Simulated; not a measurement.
**Energy of TiAl along a strain of the cell**

System: TiAl (2 atoms in the cell).
Method: DFT PBEsol, scalar-relativistic, plane waves, PAW, no spin polarisation.

The 6 runs differ only in the geometry, by a strain of the cell at fixed fractional positions. Against run 3, the strain is εxx = η, εyy = η and εzz = −0.98 η. The structure derives from an entry of the Crystallography Open Database.

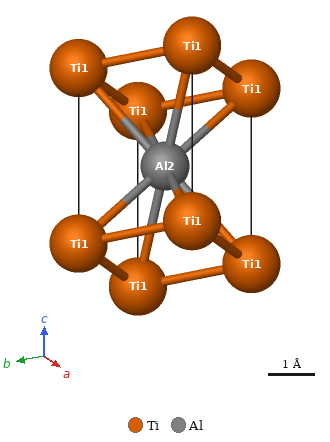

Figure 1. The structure of run 3 (ball-and-stick view of the cell of the calculation, seen at an oblique angle; atoms are numbered from 1 in the order of the input).

### Input of run 3
```yaml
crystal:
  lattice:
    - [2.7950114548, 0.0, 0.0]
    - [0.0, 2.7950114548, 0.0]
    - [0.0, 0.0, 4.1397]
  atoms:
    - { symbol: Ti, position: [0.0, 0.0, 0.0] }
    - { symbol: Al, position: [0.5, 0.5, 0.5] }
basis:
  ecutwfc: 520.0
kpoints:
  mp_grid: { grid: [16, 16, 12] }
hamiltonian:
  xc: pbesol
scf:
  occupations: { method: gaussian, width: 0.15 }
output:
  forces: true
  stress: true
  eigenvalues: true
```

Command:
```bash
dft run input.yaml --threads 1 --pin off --max-ram 2048MiB --backend cpu --events-out ev --progress --plain --runs-dir out
```

Lattice vectors (Å) and fractional positions of run 3:
```
   2.795011    0.000000    0.000000
   0.000000    2.795011    0.000000
   0.000000    0.000000    4.139700
Ti  0.000000  0.000000  0.000000
Al  0.500000  0.500000  0.500000
```

Run 2 differs from it as follows:
```diff
-    - [2.7950114548, 0.0, 0.0]
-    - [0.0, 2.7950114548, 0.0]
-    - [0.0, 0.0, 4.1397]
+    - [2.7601, 0.0, 0.0]
+    - [0.0, 2.7601, 0.0]
+    - [0.0, 0.0, 4.1902]
```

### Results, with one run withheld

```csv
run,strain parameter η (%),"free energy per atom, from the lowest run given (meV)",pressure (GPa)
1,−2.5006,12.10,0.24
2,−1.2496,?,?
3,0.0000,0.00,−2.82
4,2.5008,10.00,−5.40
5,3.7502,21.89,−6.55
6,5.0020,37.35,−7.62
```

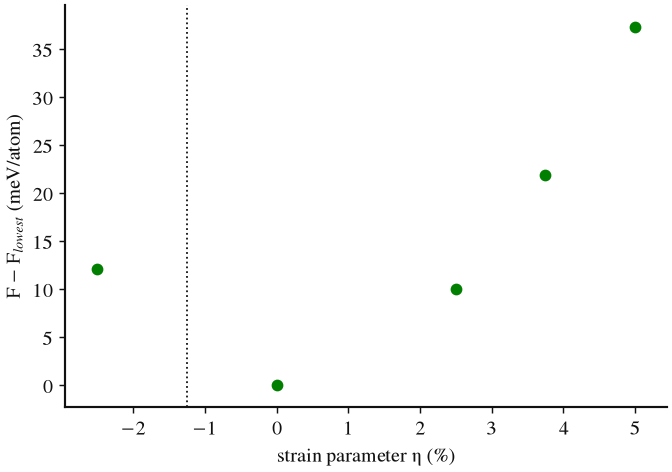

Figure 2. Free energy per atom of the runs given; the dotted line marks run 2.

Estimate the energy of run 2 from the others.

A cubic polynomial in the coordinate, fitted to the 5 runs given, misses them by at most 0.05 meV per atom. With x = η − 1.7505, it reads F = 4.9908 + 5.642 x + 1.4976 x² − 0.052484 x³ (meV per atom). At run 2 it gives 2.96 meV per atom, and the run itself gives 3.11. The fit has its minimum at η = 0.0236 %.

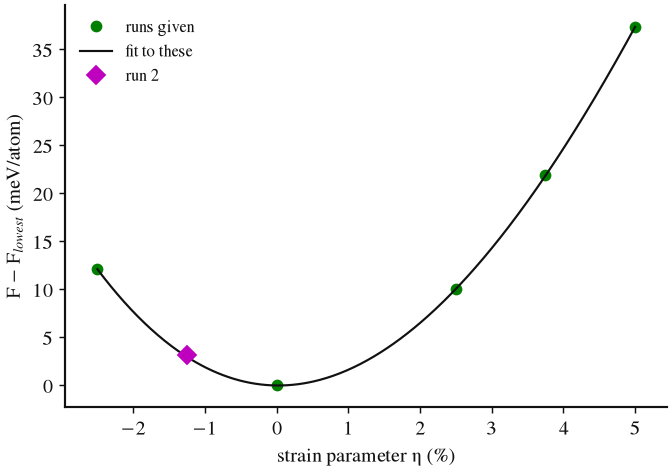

Figure 3. The fit and the withheld run.

### Output, shortened to warnings, some set-up lines, iterations and results (run 2)
```
Basis set: ecut = 520 eV, 855 PW (Γ), exchange–correlation on 48×48×64 points (8 copies of the dense FFT grid, shifted against one another)
Symmetry: 16 space group operations
k-points: 315 of 3072
Initial density: superposition of atomic densities (neutral atoms: chi_scale 0, normalization atom), corrected by the library's trained network
[...]
SCF iter   1: F=—  HF=-2999.262162 eV  |F-HF|=—  |Δ(HF+E_count)|=         —  Δρ=4.97e-3  dr2=4.84e-3  ethr=1.77e-3  ⟨swp⟩=5.0  Hψ=18834  notcnv=0
SCF iter   2: F=—  HF=-2999.260868 eV  |F-HF|=—  |Δ(HF+E_count)|=   1.29e-3  Δρ=2.37e-3  dr2=1.58e-3  ethr=3.23e-5  ⟨swp⟩=1.6  Hψ=7161  notcnv=0
SCF iter   3: F=—  HF=-2999.260533 eV  |F-HF|=—  |Δ(HF+E_count)|=   3.35e-4  Δρ=3.31e-4  dr2=3.24e-5  ethr=1.05e-5  ⟨swp⟩=2.6  Hψ=5598  notcnv=0
SCF iter   4: F=—  HF=-2999.260518 eV  |F-HF|=—  |Δ(HF+E_count)|=   1.52e-5  Δρ=1.16e-4  dr2=5.36e-6  ethr=2.16e-7  ⟨swp⟩=2.1  Hψ=5150  notcnv=0
SCF iter   5: F=-2999.260517 eV  HF=-2999.260517 eV  |F-HF|=1.31e-8  |Δ(HF+E_count)|=   9.13e-7  Δρ=9.99e-6  dr2=9.42e-9  ethr=3.58e-8  ⟨swp⟩=2.1  Hψ=4596  notcnv=0
SCF iter   6: F=-2999.260517 eV  HF=-2999.260517 eV  |F-HF|=2.54e-10  |Δ(HF+E_count)|=   1.44e-8  Δρ=1.35e-6  dr2=3.89e-10  ethr=6.28e-11  ⟨swp⟩=1.7  Hψ=11800  notcnv=0
SCF 1 converged in 6 iterations: F = -2999.260517 eV  dr2 = 3.89e-10
SCF converged after 6 iterations
Free energy (F): -2999.260517 eV
Harris-Foulkes:  -2999.260517 eV  (|F-HF|=2.54e-10)
Internal energy: -2999.239048 eV  (E = F + TS)
E sigma→0 (E₀):  -2999.249783 eV
Entropy (-TS):   -0.021469 eV (-10.735 meV/atom)
Fermi energy:    11.100019 eV
--- Per-component energies (eV) ---
  E_band       = -161.299373
  E_kinetic    = 297.017817
  E_local      = -1086.887917  (includes V_loc(G=0)·N_el)
  E_nonlocal   = 20.566775
  E_hartree    = 467.291673
  E_xc         = -136.809490
  E_vxc        = -151.584961  (∫ρ·V_xc dr)
  E_paw        = -1477.913234  (= ΣΔE_a)
  E_vpaw       = -174.993778  (= ΣTr[D̂ρ^β])
  E_aug_tail   = 0.000054  (compensation charges beyond the density's cutoff)
  E_ewald      = -1082.663249
  E_core_change = 0.158523  (= ΣΔE_core)
  E_smearing   = -0.021469  (= −TS)
  E_closure    = -0.000000  (closes the sum)
  Σ components = -2999.260517   (vs F -2999.260517, Δ=0.00e0)
--- Forces (eV/Å), atoms counted from 1 ---
  atom   1  Ti    -0.00000000     0.00000000     0.00000000
  atom   2  Al     0.00000000     0.00000000     0.00000000
  max |Σ_I F_I| component: 3.45e-31 eV/Å
--- Stress (GPa, compression-positive) ---
        0.210449       0.000000       0.000000
        0.000000       0.210449       0.000000
        0.000000       0.000000      -4.528492
  P = ⅓ Tr σ = -1.3692 GPa (-13.692 kbar)
```

Time and hardware: 6 timed runs behind this (PBEsol single point; inputs of 2 atoms) needed 3.6 to 4 s of wall time each (median 3.9 s), on one thread of Intel Xeon 6975P-C (Granite Rapids). The hosts were shared with other jobs. The program was a development build.
